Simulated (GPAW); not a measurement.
System: Sb, space group R-3m (No. 166).

Input file:
```
from ase.eos import EquationOfState
from ase.io import Trajectory, read
from ase.units import GPa
from gpaw import GPAW, PW

atoms = read('Sb.xyz')

traj = Trajectory('eos.traj', 'w')
volumes, energies = [], []
for x in [0.94, 0.96, 0.98, 1.0, 1.02, 1.04, 1.06]:
    a = atoms.copy()
    a.set_cell(atoms.cell * x**(1 / 3), scale_atoms=True)
    calc = GPAW(mode=PW(600),
                xc={'name': 'vdW-DF-cx', 'backend': 'libvdwxc'},
                kpts={'size': (5, 5, 5), 'gamma': True},
                occupations={'name': 'fermi-dirac', 'width': 0.05},
                nbands=25,
                convergence={'density': 1e-05, 'energy': 1e-05},
                maxiter=150,
                txt=f'eos-{x:.2f}.txt')
    a.calc = calc
    energies.append(a.get_potential_energy(force_consistent=True))
    volumes.append(a.get_volume())
    calc.write(f'eos-{x:.2f}.gpw')
    traj.write(a)
    print(f'{x:.2f} {volumes[-1]:10.4f} A^3 {energies[-1]:14.6f} eV', flush=True)

v0, e0, B = EquationOfState(volumes, energies, eos='birchmurnaghan').fit()
print(f'V0 = {v0:.4f} A^3, E0 = {e0:.6f} eV, B0 = {B / GPa:.2f} GPa')
```

Command:
```bash
OMP_NUM_THREADS=1 python run.py
```

Method: PAW DFT in plane waves, on a grid or in atomic orbitals, no spin polarisation; energies at scaled volumes of the given cell, shape and fractions fixed, counted from the fit's minimum, third-order Birch-Murnaghan fit (GPAW 26.7.0). Level: vdW-DF-cx.

k mesh 5×5×5; occupations Fermi–Dirac; smearing width 0.05 eV; potentials GPAW PAW data sets (gpaw data 1.2.1); wave cutoff 600 eV; program settings basis pw.

What does the calculation give for the energy against volume? The volume takes the values 28.39, 29.00, 29.60, 30.21, 30.81, 31.41, 32.02 Å³/atom.

A third-order Birch–Murnaghan fit gives V0 = 30.66 Å³/atom, B0 = 56.5 GPa and B′ = 4.8. The energy is 34.27 meV/atom at volume 28.39 Å³/atom and 9.81 meV/atom at 32.02 Å³/atom; the lowest computed point is at volume 30.81 Å³/atom (0.11 meV/atom), in a single well.

```csv
volume (Å³/atom),energy (meV/atom)
28.39,34.27
29.00,17.62
29.60,6.86
30.21,1.29
30.81,0.11
31.41,3.09
32.02,9.81
```

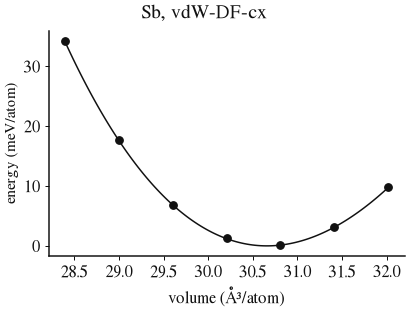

Keep in mind: shape and atomic fractions are frozen while scaling, which makes layered, chain and framework solids too stiff.

Cost: the vdW-DF-cx equation of state behind this (2 atoms in its input) needed 80 s of wall time on one thread of Intel Xeon 6975P-C (Granite Rapids). The host was shared with other jobs.
